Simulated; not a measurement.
**Run report: Cu, single-point calculation**

System: Cu (I4/mmm, 1 atom in the cell).
Method: DFT LDA, scalar-relativistic, plane waves, PAW, PAW set soft_1, no spin polarisation.

The structure derives from a Materials Project entry. Figures and captions count atoms from 1; the log counts them from 0 in places.

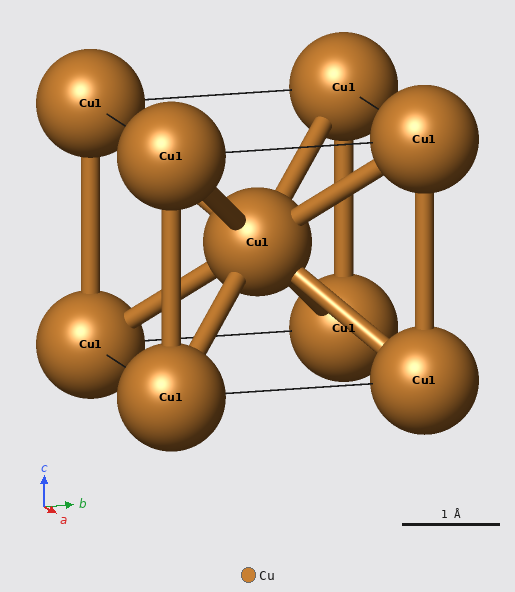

*The structure as given in the input (ball-and-stick view of the cell 2 times as large as that of the calculation, set on its symmetry axes, seen slightly off an axis; atoms are numbered from 1 in the order of the input).*

The input:
```yaml
crystal:
  lattice:
    - [-1.37385, 1.37385, 1.27405]
    - [1.37385, -1.37385, 1.27405]
    - [1.37385, 1.37385, -1.27405]
  atoms:
    - { symbol: Cu, position: [0.0, 0.0, 0.0] }
basis:
  ecutwfc: 520.0
kpoints:
  mp_grid: { grid: [22, 22, 22] }
hamiltonian:
  xc: lda
  pseudopotentials: { kind: paw, paw: { folder: soft_1 } }
scf:
  occupations: { method: gaussian, width: 0.15 }
output:
  forces: true
  stress: true
  eigenvalues: true
  write_density: true
  write_potential: true
  elf: true
  volumetric_format: npy
```

Launch command:
```bash
dft run input.yaml --threads 1 --pin off --max-ram 2048MiB --backend cpu --events-out ev --progress --plain --runs-dir out
```

Output:
```
Warning: [file] the record states the generating functional pbe (its physics header spells it `PBE`), which answers neither for hamiltonian.xc's functional nor for the lda family's — results may be inconsistent (PPs are generated against a specific XC)
Engine: dft, x86_64-unknown-linux-gnu
Pseudopotentials: kind: paw
Pseudopotential: Cu, paw, valence charge 19, recommended cutoff 420 eV (normal), [file]
Functional definition: SPW92
  exchange = slater_x
  correlation = pw_c
Crystal: 1 atoms, lattice volume = 9.619 Å³
Basis set: ecut = 520 eV, 249 PW (Γ)
Bands: 14, of which v1, the nominal top of the filled ones, is band 10 counted from 1 (9 counted from 0)
Symmetry: 16 space group operations
Space group: I4/mmm (ITA 139), of the structure as read, at distance tolerance 2.1e-5 Å
k-points: 834 of 10648
Non-local potential: Cu, projectors of the file, l = 0: 3, l = 1: 2, l = 2: 3, l = 3: 1
PAW form: soft (Blöchl's): semilocal exchange-correlation on the pseudo side does not see the compensation charge
PAW frozen core: Cu, regenerated for the run's functional, and the local potential with it (the file was generated under x = pbe(κ = 0.804, μ = 0.2195149727645171), c = pbe(β = 0.06672455060314922))
PAW one-centre angular grid: Cu, 590 points (default); XC on 64 Gauss nodes
Initial density: superposition of atomic densities (chi_scale 0.1, normalization cell)
Initial wavefunctions: pseudopotential atomic-orbital guess
Functional: x = slater, c = lda
SCF iter   1: F=—  HF=-6556.755993 eV  |F-HF|=—  |Δ(HF+E_count)|=         —  Δρ=3.19e-1  dr2=5.52e0  ethr=3.10e-3  ⟨swp⟩=5.1  Hψ=61999  notcnv=0
preconditioner: auto → none  [metal: Δε(μ)=0.031 eV  Ē_g=18.532 eV  σ=0.150 eV  W_gap=0.11  n_scr=0 (ndim 8)  ℏωp=39.7 eV  f_vac=0.000  D(μ)=0.31/eV (n_scr^D=0)]
SCF iter   2: F=—  HF=-6557.014276 eV  |F-HF|=—  |Δ(HF+E_count)|=   2.58e-1  Δρ=2.85e-1  dr2=3.78e0  ethr=3.10e-3  ⟨swp⟩=4.0  Hψ=34122  notcnv=0  defer=381
SCF iter   3: F=—  HF=-6555.586506 eV  |F-HF|=—  |Δ(HF+E_count)|=    1.43e0  Δρ=2.71e-2  dr2=5.21e-2  ethr=3.10e-3  ⟨swp⟩=2.3  Hψ=29240  notcnv=0  defer=357
SCF iter   4: F=—  HF=-6555.566399 eV  |F-HF|=—  |Δ(HF+E_count)|=   2.01e-2  Δρ=4.44e-3  dr2=1.26e-3  ethr=2.74e-4  ⟨swp⟩=1.2  Hψ=17674  notcnv=0  defer=333
SCF iter   5: F=—  HF=-6555.566578 eV  |F-HF|=—  |Δ(HF+E_count)|=   1.79e-4  Δρ=4.36e-3  dr2=8.89e-4  ethr=6.65e-6  ⟨swp⟩=2.0  Hψ=17246  notcnv=0  defer=333
SCF iter   6: F=—  HF=-6555.566483 eV  |F-HF|=—  |Δ(HF+E_count)|=   9.48e-5  Δρ=4.68e-4  dr2=1.14e-5  ethr=4.68e-6  ⟨swp⟩=1.0  Hψ=11344  notcnv=0  defer=333
SCF iter   7: F=—  HF=-6555.566479 eV  |F-HF|=—  |Δ(HF+E_count)|=   3.89e-6  Δρ=1.33e-5  dr2=1.04e-8  ethr=5.26e-10  ⟨swp⟩=8.5  Hψ=79405  notcnv=0
SCF iter   8: F=-6555.566479 eV  HF=-6555.566479 eV  |F-HF|=3.35e-10  |Δ(HF+E_count)|=   1.48e-8  Δρ=2.44e-6  dr2=2.99e-10  ethr=5.45e-11  ⟨swp⟩=8.3  Hψ=65263  notcnv=0
SCF 1 converged in 8 iterations: F = -6555.566479 eV  dr2 = 2.99e-10
  Residual-converged pass: ⟨swp⟩=1.0  Hψ=15094  notcnv=0  max |occ|·‖R‖ = 7.1e-9 eV (tolerance 1.0e-8 eV)  dr2=2.99e-10  dr2_onsite=9.54e-11  max |Δocc| = 1.2e-10
  greatest PAW one-centre occupation: 1.000 electrons in one spin orbital (limit 2), on the Cu atom at site 0 (counted from 0), in its partial waves of l = 0
```

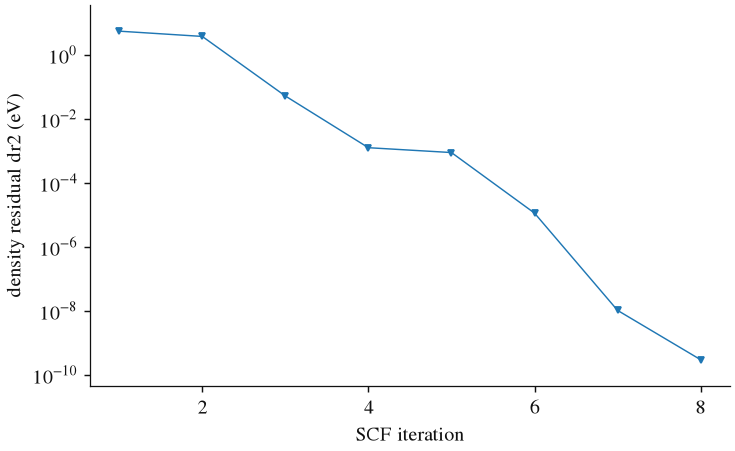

*Convergence of the self-consistent field: density residual dr2 against the SCF iteration.*

The residual falls at every step.

```
SCF converged after 8 iterations
Free energy (F): -6555.566479 eV
Harris-Foulkes:  -6555.566479 eV  (|F-HF|=3.35e-10)
Internal energy: -6555.562844 eV  (E = F + TS)
E sigma→0 (E₀):  -6555.564662 eV
Entropy (-TS):   -0.003635 eV (-3.635 meV/atom)
Fermi energy:    20.762121 eV
--- Per-component energies (eV) ---
  E_band       = -293.107360
  E_kinetic    = 267.282638
  E_local      = -4121.600907  (includes V_loc(G=0)·N_el)
  E_nonlocal   = 892.981642
  E_hartree    = 1751.429077
  E_xc         = -70.935638
  E_vxc        = -91.984551  (∫ρ·V_xc dr)
  E_paw        = -1745.592256  (= ΣΔE_a)
  E_vpaw       = -742.643201  (= ΣTr[D̂ρ^β])
  E_aug_tail   = 0.000306  (compensation charges beyond the density's cutoff)
  E_ewald      = -3529.577367
  E_core_change = 0.449661  (= ΣΔE_core)
  E_smearing   = -0.003635  (= −TS)
  E_closure    = 0.000000  (closes the sum)
  Σ components = -6555.566479   (vs F -6555.566479, Δ=0.00e0)
--- Forces (eV/Å), atoms counted from 1 ---
  atom   1  Cu     0.00000000    -0.00000000     0.00000000
  max |Σ_I F_I| component: 1.48e-31 eV/Å
--- Stress (GPa, compression-positive) ---
       32.091342      -0.000000      -0.000000
       -0.000000      32.091342      -0.000000
       -0.000000      -0.000000      33.865527
  P = ⅓ Tr σ = 32.6827 GPa (326.827 kbar)
--- Band table (eV; the first three rows and the last of 834) ---
  k-point 0: bands = ["-91.6217", "-49.3051", "-49.2981", "-49.2981", "9.6178", "16.5693", "16.9921", "16.9921", "17.9696", "18.4259", "47.0200", "47.0200", "49.2916", "52.0176"]
  k-point 1: bands = ["-91.6209", "-49.3066", "-49.3032", "-49.2979", "9.7057", "16.5726", "16.9753", "17.0315", "17.9481", "18.4219", "45.9797", "47.0232", "49.1334", "51.6357"]
  k-point 2: bands = ["-91.6186", "-49.3178", "-49.3110", "-49.2974", "9.9672", "16.5796", "16.9263", "17.1473", "17.8907", "18.4103", "43.8070", "46.9341", "48.7405", "50.7157"]
  k-point 833: bands = ["-91.5507", "-49.4902", "-49.4902", "-49.4610", "14.6421", "14.7420", "18.9820", "18.9820", "19.0841", "28.7203", "28.7203", "32.0477", "35.2616", "36.4062"]
```

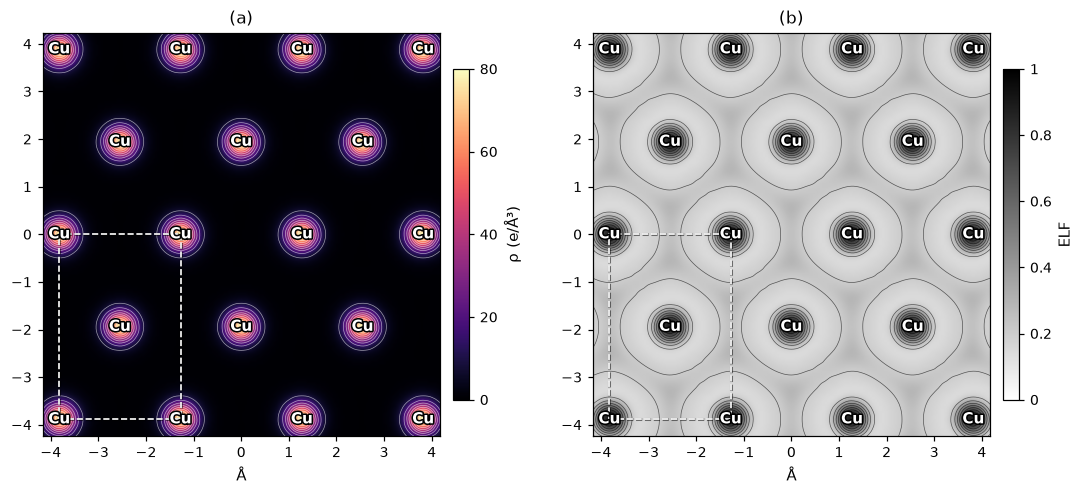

*(a) valence charge density (pseudo); (b) ELF on the (11̄0) plane of the conventional cell.*

Atoms in the plane: Cu. Cu–Cu (2.32 Å): ρ at the midpoint is about 0.41 e/Å³; the ELF is about 0.20 at the midpoint; no shared electron pair. Cu–Cu (2.55 Å): ρ at the midpoint is about 0.31 e/Å³; the ELF is about 0.25 at the midpoint; no localised pair between them. Away from the nuclei the density in this plane falls to 0.29 e/Å³ at its lowest. The strong features right at Cu lie inside the PAW spheres (semicore, d or f shells) and say nothing about bonding. The fields are those of the smooth PAW valence density.

Key numbers:

- outcome: converged
- space group (tolerance 0.01 Å): I4/mmm (139)
- electrons treated: 19
- free energy: −6555.5665 eV
- Fermi energy: 20.762 eV
- gap on the k-point mesh: none (metallic)
- pressure: 32.68 GPa
- largest force (length of the vector): under 0.001 eV/Å
- hardware: 1 thread of AMD EPYC (Zen 5), 32 GiB of memory available, shared host
- wall time: 5.1 s
- peak memory: 0.47 GiB

Remarks:

The program warns: the PAW datasets were made with another functional. The cell is under a pressure of 33 GPa at this level, so it is not at its equilibrium volume.
